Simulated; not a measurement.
# Zr: Eliashberg function

Zirconium (Zr), hexagonal, space group P6₃/mmc (No. 194), a = 3.232 Å and c = 5.179 Å. Computed with PBE: phonons by linear response on 3 × 3 × 2 wavevectors.

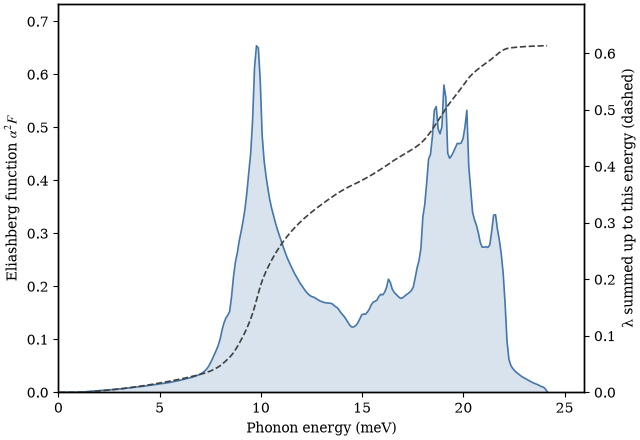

α²F counts the phonons at each energy, weighted by how strongly they scatter electrons at the Fermi level; λ is twice the integral of α²F(ω)/ω. The dashed line ends at λ = 0.61. Half of it comes from phonons under 12.1 meV. The logarithmic mean of the phonon energies, weighted by the coupling, is 12.5 meV. With μ* = 0.1 for the Coulomb repulsion the Allen–Dynes formula turns these numbers into a superconducting transition near 4 K, an estimate that depends strongly on λ and μ*. The measured transition lies at 0.61 K.

The run (DFPT phonons and electron-phonon coupling, PBE, Zr, 2 atoms, k-mesh 12×12×6, cutoff 789.1 eV, q-mesh 3×3×2) took 2.6 min on 16 threads of Arm Neoverse V1, shared host.
